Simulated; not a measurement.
## λ, α²F and ρ(T) of TiCo (Pm-3m)

The plan: relax TiCo (Pm-3m), check its phonons, and, if the lattice is stable, compute its Eliashberg function and ρ(T).

Program: an electronic-structure code. Level of theory: DFT PBE, scalar-relativistic, plane waves, PAW; PAW set soft_1. Results are calculated unless marked as measured.

**1. Set-up**

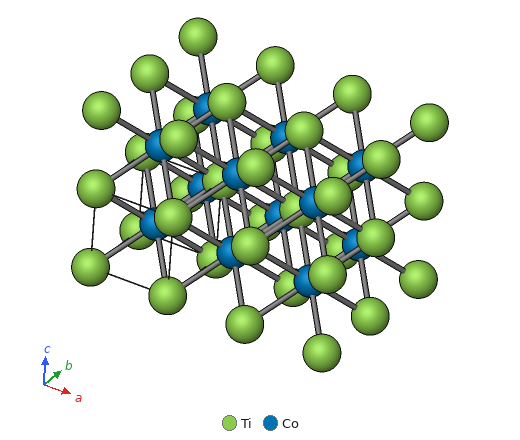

The starting structure, seen from a free direction (titanium green, cobalt blue). 3×2×2 cells are drawn. Some periodic images of atoms are drawn too.

Structure file:

```cif
data_structure
_symmetry_space_group_name_H-M 'P 1'
_symmetry_Int_Tables_number 1
_cell_length_a 2.9861
_cell_length_b 2.9861
_cell_length_c 2.9861
_cell_angle_alpha 90.000
_cell_angle_beta 90.000
_cell_angle_gamma 90.000
_cell_volume 26.63
loop_
_atom_site_label
_atom_site_type_symbol
_atom_site_fract_x
_atom_site_fract_y
_atom_site_fract_z
_atom_site_occupancy
Ti1 Ti 0.00000 0.00000 0.00000 1
Co2 Co 0.50000 0.50000 0.50000 1
```

**2. Relaxing cell and atoms**

Lattice constant and positions set the bands and the force constants, so the cell is relaxed first.

The input, input.yaml:

```yaml
crystal:
  lattice:
    - [2.98611099, 0.0, 0.0]
    - [0.0, 2.98611099, 0.0]
    - [0.0, 0.0, 2.98611099]
  atoms:
    - { symbol: Ti, position: [0.0, 0.0, 0.0] }
    - { symbol: Co, position: [0.5, 0.5, 0.5], spin: 0.6 }
kpoints:
  mp_grid: { grid: [10, 10, 10] }
hamiltonian:
  xc: pbe
  pseudopotentials: { kind: paw, paw: { folder: soft_1 } }
scf:
  occupations: { method: gaussian, width: 0.1 }
output:
  forces: true
  stress: true
  eigenvalues: true
  populations: true
magnetization:
  spin_polarized: true
relax:
  adjacent_minimum: "off"
  f_tol: 0.005
  max_steps: 80
  cell: { stress_tol: 0.05 }
```

Run with:

```console
dft run input.yaml --threads 4 --pin off --max-ram 20480MiB --backend cpu --events-out ev --progress --plain --runs-dir out
```

Numbers of over 12 decimals in the logs are rounded to 6 here.

The log of the run:

```text
Engine: dft, aarch64-unknown-linux-gnu
Pseudopotentials: kind: paw
Pseudopotential: Ti, paw, valence charge 12, recommended cutoff 420 eV (normal), soft_1/Ti.paw
Pseudopotential: Co, paw, valence charge 17, recommended cutoff 420 eV (normal), soft_1/Co.paw
Functional definition: PBE
  parameter kappa = 0.804
  parameter beta = 0.066725
  exchange = pbe_x(kappa = kappa, mu = beta*pi^2/3)
  correlation = pbe_c(beta = beta)
Crystal: 2 atoms, lattice volume = 26.627 Å³
Basis set: ecut = 420 eV, 485 PW (Γ), exchange–correlation on 40×40×40 points (8 copies of the dense FFT grid, shifted against one another)
Bands: 19, of which v1, the nominal top of the filled ones, is band 15 counted from 1 (14 counted from 0)
Symmetry: 48 space group operations
Space group: Pm-3m (ITA 221), of the structure as read, at distance tolerance 3.0e-5 Å
Magnetic group: BNS 221.92 (UNI 1594), of the structure as read, at distance tolerance 3.0e-5 Å
k-points: 56 of 1000
Non-local potential: Ti, projectors of the file, l = 0: 3, l = 1: 2, l = 2: 3, l = 3: 1
Non-local potential: Co, projectors of the file, l = 0: 3, l = 1: 2, l = 2: 3, l = 3: 1
PAW form: soft (Blöchl's): semilocal exchange-correlation on the pseudo side does not see the compensation charge
PAW one-centre angular grid: Ti, 590 points (default); XC on 64 Gauss nodes
PAW one-centre angular grid: Co, 590 points (default); XC on 64 Gauss nodes
Initial density: superposition of atomic densities (chi_scale 0.1, normalization cell)
Starting moments: Σ|m| = 0.6 μB on 1 of 2 sites
Initial wavefunctions: pseudopotential atomic-orbital guess
Functional: x = pbe(κ = 0.804, μ = 0.219515), c = pbe(β = 0.066725)
SCF iter   1: F=—  HF=-7626.274142 eV  |F-HF|=—  |Δ(HF+E_count)|=         —  Δρ=5.36e-2 (↑3.07e-2 ↓5.36e-2)  dr2=1.38e0  dr2_m=7.46e-2  M=0.705 μB ∫|m|=0.749 μB  β_m=0.30  ethr=3.10e-3  ⟨swp⟩=3.8  Hψ=8161  notcnv=0
Mixer restart at iter 1: flushing history
preconditioner: auto → none  [metal: Δε(μ)=0.023 eV  Ē_g=4.375 eV  σ=0.100 eV  W_gap=0.13  n_scr=6 (ndim 8)  ℏωp=25.9 eV  f_vac=0.000  D(μ)=2.24/eV (n_scr^D=26)  sad-step TF]
SCF iter   2: F=—  HF=-7625.810386 eV  |F-HF|=—  |Δ(HF+E_count)|=   4.64e-1  Δρ=3.47e-2 (↑3.47e-2 ↓2.75e-2)  dr2=9.49e-1  dr2_m=5.09e-2  M=0.708 μB ∫|m|=0.773 μB  β_m=0.39  ethr=3.10e-3  ⟨swp⟩=2.3  Hψ=3923  notcnv=0  defer=27
SCF iter   3: F=—  HF=-7626.413406 eV  |F-HF|=—  |Δ(HF+E_count)|=   6.03e-1  Δρ=3.07e-2 (↑1.19e-2 ↓3.07e-2)  dr2=3.14e-1  dr2_m=5.40e-2  M=0.788 μB ∫|m|=0.846 μB  β_m=0.35  ethr=3.10e-3  ⟨swp⟩=2.9  Hψ=3896  notcnv=0  defer=27
SCF iter   4: F=—  HF=-7626.361077 eV  |F-HF|=—  |Δ(HF+E_count)|=   5.23e-2  Δρ=2.26e-2 (↑2.26e-2 ↓8.09e-3)  dr2=1.29e-1  dr2_m=3.05e-2  M=0.786 μB ∫|m|=0.862 μB  β_m=0.68  ethr=1.08e-3  ⟨swp⟩=2.1  Hψ=3464  notcnv=0  defer=19
SCF iter   5: F=—  HF=-7626.622142 eV  |F-HF|=—  |Δ(HF+E_count)|=         —  Δρ=1.53e-2 (↑1.53e-2 ↓9.05e-3)  dr2=8.39e-3  dr2_m=3.49e-2  M=0.876 μB ∫|m|=1.027 μB  β_m=0.68  ethr=4.43e-4  ⟨swp⟩=2.2  Hψ=3371  notcnv=0  defer=19
Mixer restart at iter 5: flushing history
SCF iter   6: F=—  HF=-7626.647276 eV  |F-HF|=—  |Δ(HF+E_count)|=   2.51e-2  Δρ=1.57e-2 (↑1.79e-3 ↓1.57e-2)  dr2=6.00e-2  dr2_m=1.33e-2  M=0.889 μB ∫|m|=1.078 μB  β_m=0.68  ethr=2.89e-5  ⟨swp⟩=2.0  Hψ=5101  notcnv=0  defer=22
SCF iter   7: F=—  HF=-7626.664168 eV  |F-HF|=—  |Δ(HF+E_count)|=   1.69e-2  Δρ=2.48e-2 (↑2.10e-2 ↓2.48e-2)  dr2=4.83e-1  dr2_m=1.29e-3  M=0.830 μB ∫|m|=1.019 μB  β_m=0.16  ethr=2.89e-5  ⟨swp⟩=2.9  Hψ=4618  notcnv=0  defer=22  recentre
SCF iter   8: F=—  HF=-7626.636495 eV  |F-HF|=—  |Δ(HF+E_count)|=   2.77e-2  Δρ=6.68e-3 (↑4.25e-3 ↓6.68e-3)  dr2=1.48e-3  dr2_m=7.22e-3  M=0.880 μB ∫|m|=1.073 μB  β_m=0.18  ethr=2.89e-5  ⟨swp⟩=2.0  Hψ=5119  notcnv=0  defer=21
SCF iter   9: F=—  HF=-7626.636997 eV  |F-HF|=—  |Δ(HF+E_count)|=   5.02e-4  Δρ=2.79e-3 (↑2.44e-3 ↓2.79e-3)  dr2=1.83e-4  dr2_m=1.63e-3  M=0.877 μB ∫|m|=1.085 μB  β_m=0.34  ethr=5.11e-6  ⟨swp⟩=2.1  Hψ=2856  notcnv=0  defer=21
SCF iter  10: F=—  HF=-7626.637294 eV  |F-HF|=—  |Δ(HF+E_count)|=   2.96e-4  Δρ=1.28e-3 (↑1.20e-3 ↓1.28e-3)  dr2=1.40e-5  dr2_m=3.64e-4  M=0.875 μB ∫|m|=1.116 μB  β_m=0.34  ethr=6.32e-7  ⟨swp⟩=2.0  Hψ=3769  notcnv=0  defer=21
SCF iter  11: F=—  HF=-7626.637410 eV  |F-HF|=—  |Δ(HF+E_count)|=   1.17e-4  Δρ=3.12e-4 (↑2.82e-4 ↓3.12e-4)  dr2=1.44e-6  dr2_m=2.01e-5  M=0.875 μB ∫|m|=1.110 μB  β_m=0.67  ethr=4.82e-8  ⟨swp⟩=2.0  Hψ=3308  notcnv=0  defer=21
SCF iter  12: F=—  HF=-7626.637425 eV  |F-HF|=—  |Δ(HF+E_count)|=   1.47e-5  Δρ=1.43e-4 (↑1.43e-4 ↓1.21e-4)  dr2=1.62e-5  dr2_m=4.12e-7  M=0.874 μB ∫|m|=1.113 μB  β_m=0.84  ethr=4.98e-9  ⟨swp⟩=2.0  Hψ=3782  notcnv=0  defer=21
SCF iter  13: F=—  HF=-7626.637429 eV  |F-HF|=—  |Δ(HF+E_count)|=   4.01e-6  Δρ=7.17e-5 (↑2.70e-5 ↓7.17e-5)  dr2=2.42e-6  dr2_m=1.26e-7  M=0.874 μB ∫|m|=1.114 μB  β_m=0.92  ethr=4.98e-9  ⟨swp⟩=2.2  Hψ=3120  notcnv=0  defer=21
SCF iter  14: F=—  HF=-7626.637429 eV  |F-HF|=—  |Δ(HF+E_count)|=   3.07e-7  Δρ=1.89e-5 (↑2.07e-6 ↓1.89e-5)  dr2=8.84e-8  dr2_m=1.95e-8  M=0.874 μB ∫|m|=1.114 μB  β_m=0.96  ethr=4.98e-9  ⟨swp⟩=2.0  Hψ=2728  notcnv=0  defer=21
SCF iter  15: F=—  HF=-7626.637429 eV  |F-HF|=—  |Δ(HF+E_count)|=   7.99e-9  Δρ=4.43e-6 (↑1.28e-6 ↓4.43e-6)  dr2=6.47e-9  dr2_m=9.56e-10  M=0.874 μB ∫|m|=1.114 μB  β_m=0.98  ethr=3.05e-10  ⟨swp⟩=1.6  Hψ=2526  notcnv=0  defer=21
SCF iter  16: F=-7626.637429 eV  HF=-7626.637429 eV  |F-HF|=1.73e-9  |Δ(HF+E_count)|=  2.22e-10  Δρ=1.68e-6 (↑1.14e-6 ↓1.68e-6)  dr2=1.99e-9  dr2_m=2.49e-11  M=0.874 μB ∫|m|=1.114 μB  ethr=2.23e-11  ⟨swp⟩=2.5  Hψ=5620  notcnv=0
SCF 1 converged in 16 iterations: F = -7626.637429 eV  dr2 = 1.99e-9
  greatest PAW one-centre occupation: 1.000 electrons in one spin orbital (limit 2), on the Co atom at site 1 (counted from 0), in its partial waves of l = 1
relax step   1: F+E_penalty+E_count = -7626.63742949 eV  Δ(F+E_penalty+E_count) = +0.000e0 eV  max|allowed force component| = 1.893e-29 eV/Å  Δτ_max = 0.0000 Å  P = -0.133 GPa  Ω = 26.627 Å³  (16 SCF iters, dr2 threshold 1.00e-7 eV, accepted)
Crystal: 2 atoms, lattice volume = 26.606 Å³
Initial density: handed on by an earlier stage of this run
Starting moments: Σ|m| = 0.6 μB on 1 of 2 sites; this step starts from the density that it was given
Initial wavefunctions: those handed on with the density
iter 1 solved again at ethr=1.18e-8 eV; its pass at ethr=3.10e-3 eV (dr2=3.43e-6 eV) is discarded
SCF iter   1: F=—  HF=-7626.637452 eV  |F-HF|=—  |Δ(HF+E_count)|=         —  Δρ=1.03e-4 (↑1.03e-4 ↓3.64e-5)  dr2=3.38e-6  dr2_m=3.72e-7  M=0.873 μB ∫|m|=1.113 μB  β_m=0.65  ethr=1.18e-8  ⟨swp⟩=2.2  Hψ=10395  notcnv=0
preconditioner: auto → none  [metal: Δε(μ)=0.026 eV  Ē_g=4.072 eV  σ=0.100 eV  W_gap=0.15  n_scr=0 (ndim 8)  ℏωp=26.0 eV  f_vac=0.000  D(μ)=1.28/eV (n_scr^D=6)]
SCF iter   2: F=—  HF=-7626.637451 eV  |F-HF|=—  |Δ(HF+E_count)|=   6.69e-7  Δρ=1.17e-4 (↑1.10e-4 ↓1.17e-4)  dr2=9.36e-6  dr2_m=6.51e-9  M=0.873 μB ∫|m|=1.113 μB  β_m=0.30  ethr=1.16e-8  ⟨swp⟩=2.0  Hψ=3800  notcnv=0
SCF iter   3: F=—  HF=-7626.637451 eV  |F-HF|=—  |Δ(HF+E_count)|=   5.85e-7  Δρ=2.55e-5 (↑2.32e-5 ↓2.55e-5)  dr2=2.70e-8  dr2_m=1.30e-7  M=0.873 μB ∫|m|=1.113 μB  β_m=0.58  ethr=1.16e-8  ⟨swp⟩=2.0  Hψ=3690  notcnv=0
SCF iter   4: F=—  HF=-7626.637451 eV  |F-HF|=—  |Δ(HF+E_count)|=   5.78e-7  Δρ=2.94e-5 (↑1.23e-5 ↓2.94e-5)  dr2=2.31e-7  dr2_m=8.39e-8  M=0.873 μB ∫|m|=1.113 μB  β_m=0.58  ethr=9.32e-11  ⟨swp⟩=2.0  Hψ=3783  notcnv=0
SCF iter   5: F=—  HF=-7626.637452 eV  |F-HF|=—  |Δ(HF+E_count)|=   3.72e-7  Δρ=2.13e-5 (↑8.09e-6 ↓2.13e-5)  dr2=8.22e-8  dr2_m=3.77e-8  M=0.873 μB ∫|m|=1.113 μB  β_m=0.70  ethr=9.32e-11  ⟨swp⟩=2.2  Hψ=3622  notcnv=0
SCF iter   6: F=—  HF=-7626.637451 eV  |F-HF|=—  |Δ(HF+E_count)|=   1.89e-7  Δρ=1.21e-5 (↑1.21e-5 ↓9.65e-6)  dr2=9.18e-8  dr2_m=1.33e-9  M=0.873 μB ∫|m|=1.112 μB  β_m=0.85  ethr=9.32e-11  ⟨swp⟩=2.7  Hψ=4037  notcnv=0
SCF iter   7: F=—  HF=-7626.637451 eV  |F-HF|=—  |Δ(HF+E_count)|=   1.66e-7  Δρ=8.87e-6 (↑7.50e-6 ↓8.87e-6)  dr2=5.72e-8  dr2_m=1.55e-10  M=0.873 μB ∫|m|=1.112 μB  β_m=0.92  ethr=9.32e-11  ⟨swp⟩=2.0  Hψ=3272  notcnv=0
SCF iter   8: F=—  HF=-7626.637452 eV  |F-HF|=—  |Δ(HF+E_count)|=   5.87e-8  Δρ=2.61e-6 (↑1.52e-6 ↓2.61e-6)  dr2=3.82e-9  dr2_m=8.14e-11  M=0.873 μB ∫|m|=1.112 μB  β_m=0.96  ethr=9.32e-11  ⟨swp⟩=2.1  Hψ=3671  notcnv=0
SCF iter   9: F=-7626.637452 eV  HF=-7626.637452 eV  |F-HF|=2.89e-9  |Δ(HF+E_count)|=   4.43e-9  Δρ=2.44e-6 (↑1.16e-6 ↓2.44e-6)  dr2=3.22e-9  dr2_m=1.08e-10  M=0.873 μB ∫|m|=1.112 μB  ethr=1.32e-11  ⟨swp⟩=1.9  Hψ=6534  notcnv=0
SCF 2 converged in 9 iterations: F = -7626.637452 eV  dr2 = 3.22e-9
relax step   2: F+E_penalty+E_count = -7626.63745155 eV  Δ(F+E_penalty+E_count) = -2.206e-5 eV  max|allowed force component| = 1.545e-30 eV/Å  Δτ_max = 0.0000 Å  P = -0.005 GPa  Ω = 26.606 Å³  energy of the carried Pulay correction = +1.328e-5 eV  (9 SCF iters, dr2 threshold 4.41e-8 eV, accepted)
Initial wavefunctions: pseudopotential atomic-orbital guess (no wavefunctions were taken with the density)
iter 1 solved again at ethr=6.53e-10 eV; its pass at ethr=3.10e-3 eV (dr2=1.89e-7 eV) is discarded
SCF iter   1: F=—  HF=-7626.637432 eV  |F-HF|=—  |Δ(HF+E_count)|=         —  Δρ=3.47e-6 (↑1.55e-6 ↓3.47e-6)  dr2=5.08e-9  dr2_m=2.94e-10  M=0.873 μB ∫|m|=1.112 μB  β_m=0.65  ethr=6.53e-10  ⟨swp⟩=4.2  Hψ=16248  notcnv=0
preconditioner: auto → none  [metal: Δε(μ)=0.026 eV  Ē_g=4.072 eV  σ=0.100 eV  W_gap=0.14  n_scr=0 (ndim 8)  ℏωp=26.0 eV  f_vac=0.000  D(μ)=1.28/eV (n_scr^D=6)]
SCF iter   2: F=—  HF=-7626.637432 eV  |F-HF|=—  |Δ(HF+E_count)|=   1.02e-9  Δρ=3.77e-6 (↑3.77e-6 ↓2.31e-6)  dr2=9.00e-9  dr2_m=1.44e-10  M=0.873 μB ∫|m|=1.112 μB  β_m=0.30  ethr=1.75e-11  ⟨swp⟩=2.2  Hψ=3457  notcnv=0
SCF iter   3: F=—  HF=-7626.637432 eV  |F-HF|=—  |Δ(HF+E_count)|=  2.30e-10  Δρ=1.19e-6 (↑4.95e-7 ↓1.19e-6)  dr2=2.66e-10  dr2_m=7.09e-11  M=0.873 μB ∫|m|=1.112 μB  β_m=0.39  ethr=1.75e-11  ⟨swp⟩=2.2  Hψ=3065  notcnv=0
SCF iter   4: F=—  HF=-7626.637432 eV  |F-HF|=—  |Δ(HF+E_count)|=  1.53e-10  Δρ=3.15e-7 (↑3.15e-7 ↓2.58e-7)  dr2=6.84e-11  dr2_m=6.07e-13  M=0.873 μB ∫|m|=1.112 μB  β_m=0.36  ethr=1.00e-12  ⟨swp⟩=2.0  Hψ=2588  notcnv=0
SCF iter   5: F=—  HF=-7626.637432 eV  |F-HF|=—  |Δ(HF+E_count)|=  1.24e-10  Δρ=2.86e-7 (↑1.35e-7 ↓2.86e-7)  dr2=4.55e-11  dr2_m=1.98e-12  M=0.873 μB ∫|m|=1.112 μB  β_m=0.68  ethr=1.00e-12  ⟨swp⟩=1.2  Hψ=2160  notcnv=0
SCF iter   6: F=—  HF=-7626.637432 eV  |F-HF|=—  |Δ(HF+E_count)|=  2.00e-10  Δρ=3.67e-7 (↑6.90e-8 ↓3.67e-7)  dr2=3.10e-11  dr2_m=1.01e-11  M=0.873 μB ∫|m|=1.112 μB  β_m=0.84  ethr=1.00e-12  ⟨swp⟩=1.7  Hψ=2407  notcnv=0
SCF iter   7: F=—  HF=-7626.637432 eV  |F-HF|=—  |Δ(HF+E_count)|=  1.72e-10  Δρ=1.37e-7 (↑4.92e-8 ↓1.37e-7)  dr2=8.04e-12  dr2_m=6.22e-13  M=0.873 μB ∫|m|=1.112 μB  β_m=0.79  ethr=1.00e-12  ⟨swp⟩=2.0  Hψ=2804  notcnv=0
SCF iter   8: F=—  HF=-7626.637432 eV  |F-HF|=—  |Δ(HF+E_count)|=  1.82e-12  Δρ=2.52e-8 (↑2.47e-8 ↓2.52e-8)  dr2=3.11e-13  dr2_m=6.09e-14  M=0.873 μB ∫|m|=1.112 μB  β_m=0.89  ethr=1.00e-12  ⟨swp⟩=1.2  Hψ=2157  notcnv=0
SCF iter   9: F=-7626.637432 eV  HF=-7626.637432 eV  |F-HF|=9.09e-13  |Δ(HF+E_count)|=  2.73e-12  Δρ=7.02e-8 (↑2.42e-8 ↓7.02e-8)  dr2=2.22e-12  dr2_m=1.30e-13  M=0.873 μB ∫|m|=1.112 μB  ethr=1.00e-12  ⟨swp⟩=3.1  Hψ=7415  notcnv=0
SCF 3 converged in 9 iterations: F = -7626.637432 eV  dr2 = 2.22e-12
relax step   3: F+E_penalty+E_count = -7626.63743151 eV  Δ(F+E_penalty+E_count) = +2.004e-5 eV  max|allowed force component| = 1.545e-30 eV/Å  Δτ_max = 0.0000 Å  P = -0.005 GPa  Ω = 26.606 Å³  stress off target by 4.66e-3 GPa  SCF on the basis re-selected at this cell (its energy is not comparable with the rows above)  (9 SCF iters)
basis re-selected at this cell: Δ(F+E_penalty+E_count) = +2.004e-5 eV, ΔP = +0.001 GPa vs the last step (what re-selecting the basis moved, of the pressure what is left beyond the Pulay correction that the steps carried, after the strain that the cell walked since its last selection, with what the two solves' SCF thresholds leave and, on support functions, any second-order correction that the steps lacked; it is no m [...]
SCF converged after 9 iterations
Magnetization: 0.8732 μB (14.9366 up, 14.0634 down)
Absolute magnetization: 1.1148 μB (∫|ρ↑−ρ↓|, with the PAW one-centre terms)
Spin contamination: 0.0727 ħ² per cell (⟨S²⟩ above its minimum at these occupations)
Per-site moments (μB) at R_I (Å): [(-0.043192, 1.066472), (0.987107, 1.066472)]
Free energy (F): -7626.637432 eV
Harris-Foulkes:  -7626.637432 eV  (|F-HF|=9.09e-13)
Internal energy: -7626.631020 eV  (E = F + TS)
E sigma→0 (E₀):  -7626.634226 eV
Entropy (-TS):   -0.006411 eV (-3.206 meV/atom)
Fermi energy:    16.630887 eV
--- Per-component energies (eV) ---
  E_band       = -406.351534
  E_kinetic    = 573.932605
  E_local      = -3758.507510  (includes V_loc(G=0)·N_el)
  E_nonlocal   = 493.668603
  E_hartree    = 1638.755050
  E_xc         = -209.332521
  E_vxc        = -265.429035  (∫ρ·V_xc dr)
  E_paw        = -2613.138284  (= ΣΔE_a)
  E_vpaw       = -727.526114  (= ΣTr[D̂ρ^β])
  E_aug_tail   = -0.000099  (compensation charges beyond the density's cutoff)
  E_ewald      = -3752.008864
  E_smearing   = -0.006411  (= −TS)
  E_closure    = 0.000000  (closes the sum)
  Σ components = -7626.637432   (vs F -7626.637432, Δ=0.00e0)
--- Forces (eV/Å), atoms counted from 1 ---
  atom   1  Ti     0.00000000    -0.00000000     0.00000000
  atom   2  Co     0.00000000     0.00000000     0.00000000
  max |Σ_I F_I| component: 3.22e-30 eV/Å
--- Stress (GPa, compression-positive) ---
       -0.004664      -0.000000      -0.000000
       -0.000000      -0.004664      -0.000000
       -0.000000      -0.000000      -0.004664
  P = ⅓ Tr σ = -0.0047 GPa (-0.047 kbar)
--- Band table (eV; the first three rows and the last of 112) ---
  k-point 0 ↑: bands = [... 11 lower, 14.7150, 14.7150, 14.7150, 17.0930, 17.0930, 19.3012, 19.3012, 19.3012]
  k-point 1 ↑: bands = [... 11 lower, 14.7002, 14.7002, 14.7461, 17.0084, 17.1257, 19.0402, 19.0402, 19.2627]
  k-point 2 ↑: bands = [... 11 lower, 14.6650, 14.6650, 14.8302, 16.7689, 17.1580, 18.4575, 18.4575, 19.1591]
  k-point 55 ↓: bands = [... 11 lower, 14.4941, 14.4941, 14.4941, 16.6862, 16.6862, 19.7514, 19.7514, 23.7539]
--- Relaxed structure (2 steps of the walk, 2 accepted, 1 SCFs on fresh bases) ---
  F+E_penalty+E_count = -7626.63743151 eV   max|allowed force component| = 1.545e-30 eV/Å   (the final SCF, on the basis selected at the relaxed cell)
  cell:  # Å, volume = 26.6063 Å³
    - [2.985347, 0, 0.0]
    - [0, 2.985347, 0]
    - [0, 0, 2.985347]
  atoms:
    - { symbol: Ti, position: [0, 0, 0] }
    - { symbol: Co, position: [0.5, 0.5, 0.5] }
--- Löwdin populations: 2 sites ---
  site symbol       q [e]    m [muB]
     0     Ti     11.8628    -0.0644
     1     Co     16.7769     0.9785
  spilling = 0.012425 (of n_electrons = 29.000000)
```

Wall time 3.6 s (4 threads of Arm Neoverse V2, shared host); peak memory 0.35 GiB; 12 s of CPU time.

Little changed from the start: no atom moved by 0.005 Å and no cell edge by 0.1 %.

Numbers from this step:

| Property | Result |
| --- | --- |
| magnetization | 0.8732 μB |
| absolute magnetization | 1.115 μB |
| site moments | -0.04319, 0.9871 μB |
| pressure | -0.004664 GPa |
| volume per atom | 13.30 Å³/atom |
| metallic on mesh | yes |
| gap on the k-mesh | 0 eV |

The largest force is now zero by symmetry and the largest stress component 0.0047 GPa, small enough for phonons.

(Part 1 of 5 ends here.)

[Logs are printed without paths, hosts, clocks, repeated set-up lines and the standing remarks that a program may print on its own settings, such as how far it seeks lower states.]

[Hosts, paths, dates, database ids (printed as entryN), source tags and the programs' standing remarks are cut or masked in the printed files.]
